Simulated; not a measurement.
# Lattice dynamics of LaTaN2O (Fmmm), part 2 of 2

Aim: the phonons of LaTaN2O (Fmmm) at a cell relaxed beforehand at this level.

DFT PBEsol, scalar-relativistic, plane waves, PAW; PAW set soft_1.

So far: The starting structure; Linear response at the zone centre.

## (2) Linear response at the zone centre (continued)

Transverse modes; imaginary modes are left out. Infrared lines, with heights relative to the strongest:

| position (cm⁻¹) | label | relative intensity |
| --- | --- | --- |
| 88 | Ag | 0.0 |
| 131 | Au | 6.0 |
| 136 | Bu | 10 |
| 142 | Ag | 0.0 |
| 148 | Bg | 0.0 |
| 156 | Ag | 0.0 |
| 180 | Bu | 100 |
| 223 | Bu | 0.3 |
| 225 | Au | 3.8 |
| 227 | Au | 0.0 |
| 269 | Bu | 39 |
| 275 | Au | 8.0 |
| 322 | Ag | 0.0 |
| 338 | Bu | 8.9 |
| 430 | Bg | 0.0 |
| 468 | Ag | 0.0 |
| 488 | Ag | 0.0 |
| 555 | Au | 75 |
| 572 | Bu | 29 |
| 597 | Bu | 63 |
| 602 | Bg | 0.0 |
| 624 | Bg | 0.0 |
| 900 | Bg | 0.0 |

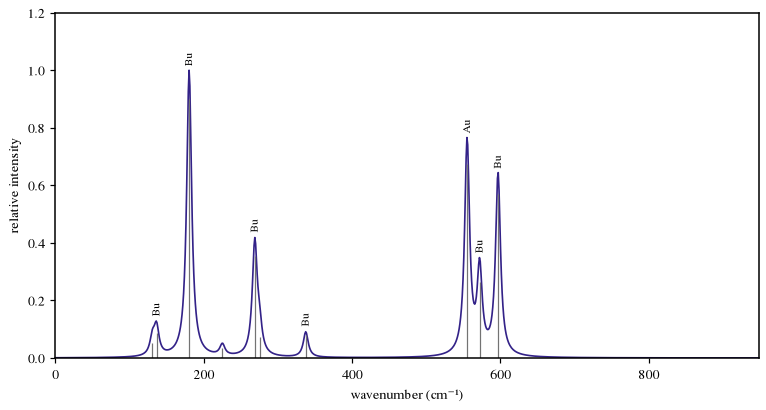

The infrared spectrum, broadened with Lorentzians of width 8 cm⁻¹; bars mark the lines.

Activity x (w_L - w)^4 (n + 1)/w, 532 nm, 300 K; imaginary modes are left out; the tensors are static ones, while 532 nm light lies above the computed direct gap, where resonance would change the heights; modes without the macroscopic field alone. Lines of the Raman spectrum (strongest = 100):

| position (cm⁻¹) | label | relative intensity |
| --- | --- | --- |
| 88 | Ag | 15 |
| 131 | Au | 0.0 |
| 136 | Bu | 0.0 |
| 142 | Ag | 100 |
| 148 | Bg | 13 |
| 156 | Ag | 5.7 |
| 180 | Bu | 0.0 |
| 223 | Bu | 0.0 |
| 225 | Au | 0.0 |
| 227 | Au | 0.0 |
| 269 | Bu | 0.0 |
| 275 | Au | 0.0 |
| 322 | Ag | 74 |
| 338 | Bu | 0.0 |
| 430 | Bg | 18 |
| 468 | Ag | 18 |
| 488 | Ag | 0.3 |
| 555 | Au | 0.0 |
| 572 | Bu | 0.0 |
| 597 | Bu | 0.0 |
| 602 | Bg | 28 |
| 624 | Bg | 25 |
| 900 | Bg | 0.0 |

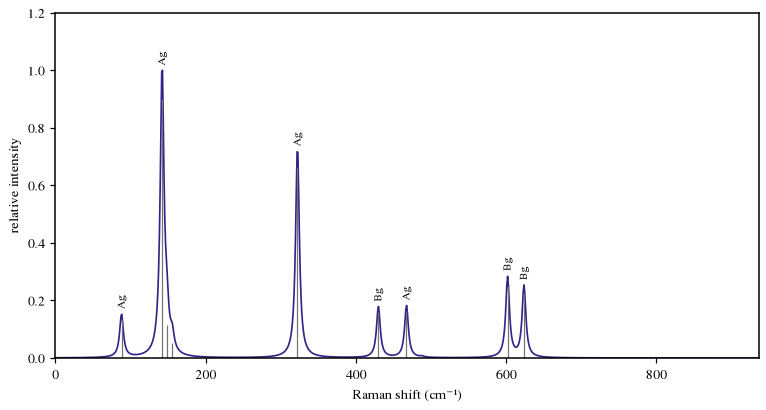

The Raman spectrum, broadened with Lorentzians of width 6 cm⁻¹; bars mark the lines.

Before it was imposed, the acoustic sum rule was missed by 1.8e-4 eV/Å² and the charge sum rule by 0.025 e. Small misses are needed for a sound result but don't prove that mesh and cutoff are converged. The lowest optical mode is imaginary, 184.1i cm⁻¹, so the energy falls along it.

## (3) Another isotope, element N, natural mass 14.007 amu

An isotope changes the mass and not the force constants, so no new electronic calculation is needed; the shifts show which modes move this element.

The same force constants with the mass of N changed from 14.007 to 15.000 u (phonopy, no LO-TO term). Both lists are sorted by frequency; levels can cross, so a row need not hold one and the same mode. Modes under 3 cm⁻¹ are left out. Isotope shifts, by row:

| q | rank | natural mass (cm⁻¹) | changed mass (cm⁻¹) |
| --- | --- | --- | --- |
| 0 0 0 | 1 | -184.1 | -179.7 |
| 0 0 0 | 2 | -79.38 | -77.61 |
| 0 0 0 | 3 | -55.62 | -54.99 |
| 0 0 0 | 4 | -42.04 | -41.39 |
| 0 0 0 | 8 | 88.18 | 86.79 |
| 0 0 0 | 9 | 131 | 130.7 |
| 0 0 0 | 10 | 136.5 | 136.2 |
| 0 0 0 | 11 | 142.2 | 142.2 |
| 0 0 0 | 12 | 148.5 | 148 |
| 0 0 0 | 13 | 155.7 | 152.8 |
| 0 0 0 | 14 | 180.4 | 179.2 |
| 0 0 0 | 15 | 223 | 220.4 |
| 0 0 0 | 16 | 225.3 | 224.7 |
| 0 0 0 | 17 | 227 | 227 |
| 0 0 0 | 18 | 269 | 262.9 |
| 0 0 0 | 19 | 275.4 | 273.6 |
| 0 0 0 | 20 | 322.4 | 319.7 |
| 0 0 0 | 21 | 337.7 | 332.3 |
| 0 0 0 | 22 | 430.1 | 423.6 |
| 0 0 0 | 23 | 467.5 | 455.6 |
| 0 0 0 | 24 | 488.1 | 471.7 |
| 0 0 0 | 25 | 555.1 | 538.6 |
| 0 0 0 | 26 | 572.1 | 568.4 |
| 0 0 0 | 27 | 596.9 | 578.5 |
| 0 0 0 | 28 | 602.1 | 583.5 |
| 0 0 0 | 29 | 623.9 | 618.1 |
| 0 0 0 | 30 | 900.5 | 875.7 |

A mode of this element alone would shift by -3.37 %. The highest zone-centre frequency without the field goes from 900.5 to 875.7 cm⁻¹ (-2.8 %).

## (4) Another isotope, element O, natural mass 15.999 amu

The same for O, from 16.00 to 18.00 u.

The same force constants with the mass of O changed from 15.999 to 17.999 u (phonopy, no LO-TO term). Both lists are sorted by frequency; levels can cross, so a row need not hold one and the same mode. Modes under 3 cm⁻¹ are left out. Isotope shifts, by row:

| q | rank | natural mass (cm⁻¹) | changed mass (cm⁻¹) |
| --- | --- | --- | --- |
| 0 0 0 | 1 | -184.1 | -183.1 |
| 0 0 0 | 2 | -79.38 | -78.88 |
| 0 0 0 | 3 | -55.62 | -55.11 |
| 0 0 0 | 4 | -42.04 | -41.2 |
| 0 0 0 | 8 | 88.18 | 88.18 |
| 0 0 0 | 9 | 131 | 130.9 |
| 0 0 0 | 10 | 136.5 | 136.4 |
| 0 0 0 | 11 | 142.2 | 142.1 |
| 0 0 0 | 12 | 148.5 | 147.3 |
| 0 0 0 | 13 | 155.7 | 155.7 |
| 0 0 0 | 14 | 180.4 | 178.2 |
| 0 0 0 | 15 | 223 | 223 |
| 0 0 0 | 16 | 225.3 | 224.4 |
| 0 0 0 | 17 | 227 | 227 |
| 0 0 0 | 18 | 269 | 264.6 |
| 0 0 0 | 19 | 275.4 | 268.1 |
| 0 0 0 | 20 | 322.4 | 307.6 |
| 0 0 0 | 21 | 337.7 | 327.8 |
| 0 0 0 | 22 | 430.1 | 417.2 |
| 0 0 0 | 23 | 467.5 | 462.1 |
| 0 0 0 | 24 | 488.1 | 488.1 |
| 0 0 0 | 25 | 555.1 | 546.2 |
| 0 0 0 | 26 | 572.1 | 551.9 |
| 0 0 0 | 27 | 596.9 | 586.4 |
| 0 0 0 | 28 | 602.1 | 594.2 |
| 0 0 0 | 29 | 623.9 | 609.3 |
| 0 0 0 | 30 | 900.5 | 892.6 |

A mode of this element alone would shift by -5.72 %. The highest zone-centre frequency without the field goes from 900.5 to 892.6 cm⁻¹ (-0.9 %).

## (5) Results

```yaml
space_group_within_0p01_a: Fmmm
volume_per_atom: 12.9 Å³
gap_on_the_k_mesh: 0.620 eV
highest_optical_mode_at_the_zone_centre_no_lo_to_term: 900 cm⁻¹
top_of_the_zone_centre_spectrum_with_the_field: 900 cm⁻¹
lowest_optical_zone_centre_mode: -184 cm⁻¹
mean_high_frequency_dielectric_constant: 12.0
largest_born_charge_third_of_the_trace: 9.54 e
imaginary_modes_at_gamma_the_only_wavevector_solved: yes
```

**Reading.** A zone-centre mode is imaginary (184.1i cm⁻¹), so this structure is not a minimum of the energy. Without the field, the optical modes at Γ span -184 to 900 cm⁻¹ (negative means imaginary). No dispersion was computed. The highest mode in this list at Γ, 900.5 cm⁻¹, is mostly motion of N (83 % of the kinetic energy). The macroscopic field leaves the top of the zone-centre spectrum where it is. Among the real modes, the strongest infrared line is at 180 cm⁻¹. Averaged over orientations, the strongest Raman line at 532 nm and 300 K is at 142 cm⁻¹. The tensors are the static, non-resonant ones, while 532 nm light (2.33 eV) lies above the computed gap. The relaxed cell left the space group of the starting entry, even within 0.1 Å, so it may not be the phase that the entry, or a measurement on it, describes. Spin-orbit coupling is left out, which can matter for the heavy elements here. The PAW files were made for PBE and serve the other functionals too. These are harmonic frequencies at zero temperature: anharmonic shifts, linewidths and thermal expansion are left out.

Run time: 3.5 min on 1 × NVIDIA GB200 with 16 threads of Arm Neoverse V2, shared host (DFPT phonons and Raman tensors, PBEsol, LaTaN2O, 10 atoms, k-mesh 12×12×12, cutoff 420 eV).

[Logs are printed without paths, hosts, clocks, repeated set-up lines and the standing remarks that a program may print on its own settings, such as how far it seeks lower states.]

[Hosts, paths, dates, database ids (printed as entryN), source tags and the programs' standing remarks are cut or masked in the printed files.]
